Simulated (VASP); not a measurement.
# Band-edge properties of TlBr, part 2 of 6

Aim: the gap of TlBr, the masses at its band edges and their response to strain. The start is a cell from a database of measured crystal structures.

VASP 6.6.1, plane waves and PAW; the level of theory is named at each step.

So far, least gap on mesh and path (eV): step 3 (bands on a dense mesh) 1.86.

## (5) Bands with spin-orbit coupling

This step: PBE, spin-orbit coupling; plane waves and PAW (Tl_d, Br) (VASP 6.6.1).

Spin-orbit coupling can split and shift the band edges, more so for heavy elements, so the bands are solved again with spinors.

INCAR reads:

```
SYSTEM = TlBr
PREC = Accurate
ENCUT = 400
EDIFF = 1E-06
NELM = 100
ISMEAR = 0
SIGMA = 0.02
LREAL = .FALSE.
ALGO = Normal
GGA = PE
LNONCOLLINEAR = .TRUE.
MAGMOM = 0 0 0 0 0 0
NBANDS = 32
GGA_COMPAT = .FALSE.
LASPH = .TRUE.
LSORBIT = .TRUE.
LORBIT = 11
LWAVE = .FALSE.
LCHARG = .FALSE.
KPAR = 4
ISIF = 2
```

POSCAR reads:

```
TlBr
1.0
    3.9800000000      0.0000000000      0.0000000000
    0.0000000000      3.9800000000      0.0000000000
    0.0000000000      0.0000000000      3.9800000000
Tl Br
1 1
Direct
    0.0000000000      0.0000000000      0.0000000000
    0.5000000000      0.5000000000      0.5000000000
```

KPOINTS reads:

```
Automatic mesh
0
Gamma
8 8 8
0 0 0
```

KPOINTS_OPT reads:

```
Line mode
16
Line-mode
Reciprocal
  0.00000000   0.00000000   0.00000000 GAMMA
  0.00000000   0.50000000   0.00000000 X

  0.00000000   0.50000000   0.00000000 X
  0.50000000   0.50000000   0.00000000 M

  0.50000000   0.50000000   0.00000000 M
  0.00000000   0.00000000   0.00000000 GAMMA

  0.00000000   0.00000000   0.00000000 GAMMA
  0.50000000   0.50000000   0.50000000 R

  0.50000000   0.50000000   0.50000000 R
  0.00000000   0.50000000   0.00000000 X

  0.50000000   0.50000000   0.00000000 M
  0.50000000   0.50000000   0.50000000 R
```

Potentials, in the order of the species: Tl_d and Br (PBE family, release 64).

The run is started by

```console
$ mpirun -np 4 vasp_ncl
```

Log:

```text
[... set-up lines as in an earlier step ...]
 entering main loop
       N       E                     dE             d eps       ncg     rms          rms(c)
DAV:   1     0.954738679735E+02    0.95474E+02   -0.82952E+03  2352   0.889E+02
DAV:   2    -0.120567708214E+01   -0.96680E+02   -0.92825E+02  2656   0.220E+02
DAV:   3    -0.596603164917E+01   -0.47604E+01   -0.47373E+01  2680   0.420E+01
DAV:   4    -0.600058971705E+01   -0.34558E-01   -0.34554E-01  2472   0.426E+00
DAV:   5    -0.600098563720E+01   -0.39592E-03   -0.39591E-03  2632   0.458E-01    0.318E+00
DAV:   6    -0.576737073834E+01    0.23361E+00   -0.27866E-01  2472   0.321E+00    0.196E+00
DAV:   7    -0.574660188151E+01    0.20769E-01   -0.12031E-01  2408   0.166E+00    0.110E+00
DAV:   8    -0.574681361757E+01   -0.21174E-03   -0.10068E-02  2544   0.554E-01    0.597E-01
DAV:   9    -0.574726520768E+01   -0.45159E-03   -0.26111E-03  2448   0.400E-01    0.124E-01
DAV:  10    -0.574718150597E+01    0.83702E-04   -0.54542E-04  2472   0.152E-01    0.421E-02
DAV:  11    -0.574724795650E+01   -0.66451E-04   -0.13082E-04  2400   0.665E-02    0.915E-03
DAV:  12    -0.574724996876E+01   -0.20123E-05   -0.68845E-06  2680   0.167E-02    0.554E-03
DAV:  13    -0.574725016846E+01   -0.19970E-06   -0.14346E-06  2120   0.810E-03
   1 F= -.57472502E+01 E0= -.57472502E+01  d E =-.531830E-16  mag=     0.0000     0.0000     0.0000
 Start KPOINTS_OPT (optional k-point list driver)
k-point batch [1-35\96]
       N       E                     dE             ncg
DAV:   1     0.225325110583E+03   -0.11225E+05     2328
DAV:   2    -0.321362397993E+04   -0.34389E+04     2744
DAV:   3    -0.338184202421E+04   -0.16822E+03     2624
DAV:   4    -0.338311649799E+04   -0.12745E+01     2656
DAV:   5    -0.338313208492E+04   -0.15587E-01     2640
DAV:   6    -0.338313246178E+04   -0.37686E-03     2696
DAV:   7    -0.338313247349E+04   -0.11710E-04     2632
DAV:   8    -0.338313247383E+04   -0.33868E-06     1856
[...]
k-point batch [71-96\96]
       N       E                     dE             ncg
DAV:   1     0.582721848642E+04   -0.14374E+05     1704
DAV:   2     0.333811113980E+04   -0.24891E+04     1888
DAV:   3     0.322187268830E+04   -0.11624E+03     1984
DAV:   4     0.322103270530E+04   -0.83998E+00     1880
DAV:   5     0.322102296960E+04   -0.97357E-02     1920
DAV:   6     0.322102273872E+04   -0.23088E-03     1880
DAV:   7     0.322102273179E+04   -0.69277E-05     1936
DAV:   8     0.322102273160E+04   -0.18673E-06     1256
```

Elapsed: 96 s, on 4 MPI ranks of AMD EPYC 7R43, shared host; peak memory 1.2 GiB.

OUTCAR, selected parts (step 5):

```text
   k-points           NKPTS =     35   k-points in BZ     NKDIM =     35   number of bands    NBANDS=     32

   NELECT =      20.0000    total number of electrons

 E-fermi :   2.5114

 k-point     1 :       0.0000    0.0000    0.0000
  band No.  band energies     occupation
    ...
     16       0.6900      1.00000
     17       1.2294      1.00000
     18       1.2294      1.00000
     19       1.2294      1.00000
     20       1.2294      1.00000
     21       8.2224      0.00000
     22       8.2224      0.00000
     23       9.3966      0.00000
     24       9.3966      0.00000
     25       9.3966      0.00000
    ...

  Total        0.3995134      0.3995134      0.3995134      0.0000000     -0.0000000     -0.0000000
  in kB       10.1529622     10.1529622     10.1529622      0.0000000     -0.0000000     -0.0000000
  external PRESSURE =      10.1529622 kB  Pullay stress =       0.0000000 kB

  FREE ENERGIE OF THE ION-ELECTRON SYSTEM (eV)
  ---------------------------------------------------
  free  energy   TOTEN  =        -5.7472501685 eV

  energy  without entropy=       -5.7472501685  energy(sigma->0) =       -5.74725017

 Spin-Orbit-Coupling matrix elements
 Ion:    1  E_soc:     -0.3758439
 Ion:    2  E_soc:     -0.0602390

 magnetization (x)
# of ion       s       p       d       tot
------------------------------------------
    1        0.000  -0.000  -0.000   0.000
    2       -0.000   0.000  -0.000  -0.000
--------------------------------------------------
tot          0.000  -0.000  -0.000   0.000

 magnetization (y)
# of ion       s       p       d       tot
------------------------------------------
    1        0.000   0.000   0.000   0.000
    2       -0.000   0.000   0.000   0.000
--------------------------------------------------
tot          0.000   0.000   0.000   0.000

 magnetization (z)
# of ion       s       p       d       tot
------------------------------------------
    1        0.000   0.000  -0.000   0.000
    2       -0.000   0.000   0.000   0.000
--------------------------------------------------
tot         -0.000   0.000   0.000   0.000

[... 8 parts as in an earlier step ...]

[... 9 further parts left out ...]
```

LASPH is switched on together with spin-orbit coupling, so the change from the scalar run holds both. VASP adds spin-orbit coupling inside the spheres on scalar-relativistic partial waves, which describe the 6p1/2 states imperfectly, so such gaps can be off by a tenth of an eV or more.

Numbers from this step:

```
SCF cycles                        : 13
bands                             : 32
free energy (TOTEN)               : -5.747 eV
Fermi energy                      : 2.511 eV
pressure                          : 1.015 GPa
least gap on mesh and path        : 1.351 eV
least direct gap on mesh and path : 1.701 eV
conduction bottom at k            : 0.5, 0.5, 0.5
```

The spin moment in the PAW sphere vanishes on all atoms.

On-site spin-orbit energy by atom:

```tsv
atom	on-site spin-orbit energy (eV)
Tl1	-0.376
Br2	-0.060
```

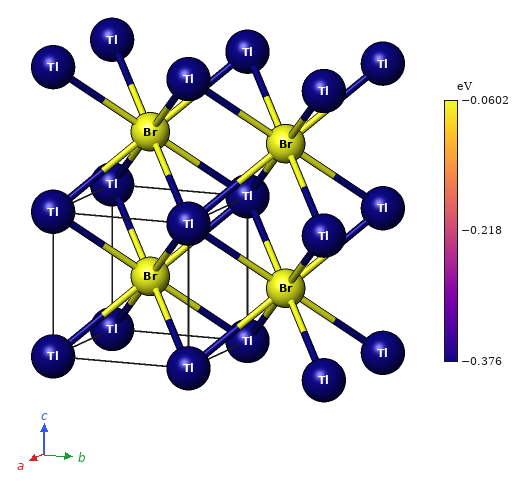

Atoms coloured by on-site spin-orbit energy. 1×2×2 cells are drawn. Some periodic images of atoms are drawn too.

Electronic bands along the path, in eV, zero at the valence-band top; v1 is the highest filled band, c1 the lowest empty one:

```tsv
point	v4	v3	v2	v1	c1	c2	c3	c4
Γ	-1.18	-1.18	-1.18	-1.18	5.82	5.82	6.99	6.99
X	-0.68	-0.68	0.00	0.00	1.70	1.70	5.23	5.23
M	-2.95	-2.95	-0.76	-0.76	4.30	4.30	5.12	5.12
Γ	-1.18	-1.18	-1.18	-1.18	5.82	5.82	6.99	6.99
R	-1.84	-1.84	-1.84	-1.84	1.35	1.35	2.44	2.44
X	-0.68	-0.68	0.00	0.00	1.70	1.70	5.23	5.23
jump to M	-2.95	-2.95	-0.76	-0.76	4.30	4.30	5.12	5.12
R	-1.84	-1.84	-1.84	-1.84	1.35	1.35	2.44	2.44
```

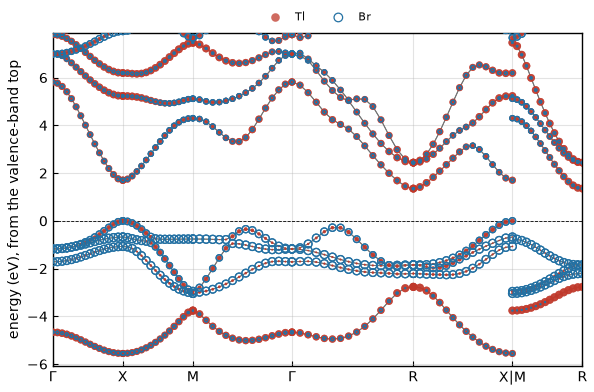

Electronic bands along the path; dots are coloured as in the legend, and their area grows with the weight.

## (6) Effective masses with spin-orbit coupling

The masses are taken again with the coupling, at the edges of the step before.

INCAR: that of step 5 with these lines changed.

```diff
@@ -3,3 +3,3 @@
 ENCUT = 400
-EDIFF = 1E-06
+EDIFF = 1E-08
 NELM = 100
@@ -20,2 +20 @@
 KPAR = 4
-ISIF = 2
```

POSCAR is that of step 5.

KPOINTS is that of step 5.

KPOINTS_OPT reads:

```
points round the band edges
26
Reciprocal
  0.5000000000   0.0000000000   0.0000000000 1
  0.5000000000   0.5000000000   0.5000000000 1
  0.4949325066   0.0000000000   0.0000000000 1
  0.5050674934   0.0000000000   0.0000000000 1
  0.5000000000  -0.0050674934   0.0000000000 1
  0.5000000000   0.0050674934   0.0000000000 1
  0.5000000000   0.0000000000  -0.0050674934 1
  0.5000000000   0.0000000000   0.0050674934 1
  0.4809968998   0.0000000000   0.0000000000 1
  0.5190031002   0.0000000000   0.0000000000 1
  0.5000000000  -0.0190031002   0.0000000000 1
  0.5000000000   0.0190031002   0.0000000000 1
  0.5000000000   0.0000000000  -0.0190031002 1
  0.5000000000   0.0000000000   0.0190031002 1
  0.4949325066   0.5000000000   0.5000000000 1
  0.5050674934   0.5000000000   0.5000000000 1
  0.5000000000   0.4949325066   0.5000000000 1
  0.5000000000   0.5050674934   0.5000000000 1
  0.5000000000   0.5000000000   0.4949325066 1
  0.5000000000   0.5000000000   0.5050674934 1
  0.4809968998   0.5000000000   0.5000000000 1
  0.5190031002   0.5000000000   0.5000000000 1
  0.5000000000   0.4809968998   0.5000000000 1
  0.5000000000   0.5190031002   0.5000000000 1
  0.5000000000   0.5000000000   0.4809968998 1
  0.5000000000   0.5000000000   0.5190031002 1
```

The run is started by

```console
$ mpirun -np 4 vasp_ncl
```

Log:

```text
[... set-up lines as in an earlier step ...]
 entering main loop
       N       E                     dE             d eps       ncg     rms          rms(c)
[... 12 cycles as in an earlier step ...]
DAV:  13    -0.574725016944E+01   -0.20068E-06   -0.14444E-06  2432   0.810E-03    0.224E-03
DAV:  14    -0.574725000131E+01    0.16813E-06   -0.16329E-07  2600   0.263E-03    0.150E-03
DAV:  15    -0.574724993552E+01    0.65792E-07   -0.11201E-07  2472   0.175E-03    0.345E-04
DAV:  16    -0.574724993776E+01   -0.22458E-08   -0.10226E-08  2256   0.640E-04
   1 F= -.57472499E+01 E0= -.57472499E+01  d E =-.545878E-16  mag=    -0.0000    -0.0000    -0.0000
 Start KPOINTS_OPT (optional k-point list driver)
k-point batch [1-26\26]
       N       E                     dE             ncg
DAV:   1     0.189679560160E+03   -0.13518E+05     1736
DAV:   2    -0.229129991917E+04   -0.24810E+04     1864
DAV:   3    -0.240390756858E+04   -0.11261E+03     2048
DAV:   4    -0.240473462048E+04   -0.82705E+00     1968
DAV:   5    -0.240474372610E+04   -0.91056E-02     1968
DAV:   6    -0.240474393279E+04   -0.20669E-03     1968
DAV:   7    -0.240474393879E+04   -0.59917E-05     1976
DAV:   8    -0.240474393898E+04   -0.18934E-06     1960
DAV:   9    -0.240474393898E+04   -0.53033E-08     1520
```

The job ended after 79 s (4 MPI ranks; peak memory 1.1 GiB).

Parts of OUTCAR (step 6):

```text
   NELECT =      20.0000    total number of electrons

 E-fermi :   2.5110

 k-point     1 :       0.0000    0.0000    0.0000
  band No.  band energies     occupation
    ...
     16       0.6895      1.00000
     17       1.2289      1.00000
     18       1.2289      1.00000
     19       1.2289      1.00000
     20       1.2289      1.00000
     21       8.2225      0.00000
     22       8.2225      0.00000
     23       9.3965      0.00000
     24       9.3965      0.00000
     25       9.3965      0.00000
    ...

  Total        0.4006054      0.4006054      0.4006054      0.0000000      0.0000000      0.0000000
  in kB       10.1807127     10.1807127     10.1807127      0.0000000      0.0000000      0.0000000
  external PRESSURE =      10.1807127 kB  Pullay stress =       0.0000000 kB

  FREE ENERGIE OF THE ION-ELECTRON SYSTEM (eV)
  ---------------------------------------------------
  free  energy   TOTEN  =        -5.7472499378 eV

  energy  without entropy=       -5.7472499378  energy(sigma->0) =       -5.74724994

 Spin-Orbit-Coupling matrix elements
 Ion:    1  E_soc:     -0.3758177
 Ion:    2  E_soc:     -0.0602366

 magnetization (x)
# of ion       s       p       d       tot
------------------------------------------
    1       -0.000  -0.000   0.000  -0.000
    2        0.000  -0.000  -0.000  -0.000
--------------------------------------------------
tot         -0.000  -0.000  -0.000  -0.000

 magnetization (y)
# of ion       s       p       d       tot
------------------------------------------
    1       -0.000  -0.000   0.000  -0.000
    2        0.000  -0.000  -0.000  -0.000
--------------------------------------------------
tot         -0.000  -0.000  -0.000  -0.000

 magnetization (z)
# of ion       s       p       d       tot
------------------------------------------
    1        0.000  -0.000   0.000   0.000
    2       -0.000  -0.000   0.000  -0.000
--------------------------------------------------
tot          0.000  -0.000   0.000  -0.000

[... 9 parts as in an earlier step ...]

[... 9 further parts left out ...]
```

This step gave:

```
SCF cycles : 16
pressure   : 1.018 GPa
```

The spin moment in the PAW sphere vanishes on all atoms.

On-site spin-orbit energy by atom:

```tsv
atom	on-site spin-orbit energy (eV)
Tl1	-0.376
Br2	-0.060
```

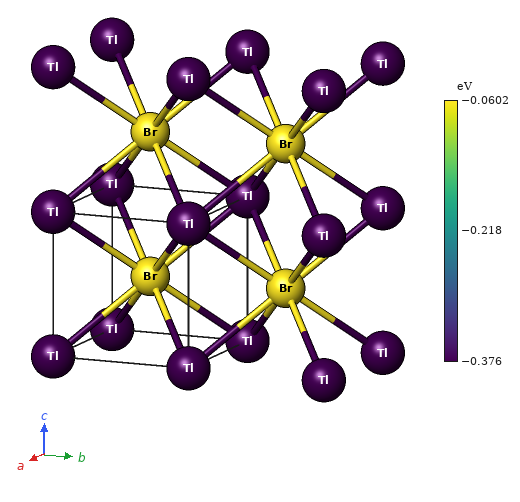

Atoms coloured by on-site spin-orbit energy. 1×2×2 cells are drawn. Some periodic images of atoms are drawn too.

Central differences; holes have negative curvature. Effective masses along the Cartesian axes:

```tsv
edge	band from the gap	direction	step (Å⁻¹)	mass (electron masses)
VBM	-1	x	0.008	-0.257
VBM	-2	x	0.008	-0.257
VBM	-1	y	0.008	-0.4397
VBM	-2	y	0.008	-0.4397
VBM	-1	z	0.008	-0.4397
VBM	-2	z	0.008	-0.4397
VBM	-1	x	0.03	-0.2602
VBM	-2	x	0.03	-0.2602
VBM	-1	y	0.03	-0.441
VBM	-2	y	0.03	-0.441
VBM	-1	z	0.03	-0.441
VBM	-2	z	0.03	-0.441
CBM	1	x	0.008	0.3007
CBM	2	x	0.008	0.3007
CBM	1	y	0.008	0.3007
CBM	2	y	0.008	0.3007
CBM	1	z	0.008	0.3007
CBM	2	z	0.008	0.3007
CBM	1	x	0.03	0.3015
CBM	2	x	0.03	0.3015
CBM	1	y	0.03	0.3015
CBM	2	y	0.03	0.3015
CBM	1	z	0.03	0.3015
CBM	2	z	0.03	0.3015
```

[end of part 2 of 6]

[Lines on the potential files, build, host, timing and source positions are cut from VASP's logs without a mark.]

[Logs are printed without paths, hosts, clocks, repeated set-up lines and the standing remarks that a program may print on its own settings, such as how far it seeks lower states.]

[Hosts, paths, dates, database ids (printed as entryN), source tags and the programs' standing remarks are cut or masked in the printed files.]

[In band tables of VASP the shares of atoms and orbitals are scaled to a sum of 1 inside the atoms' spheres.]
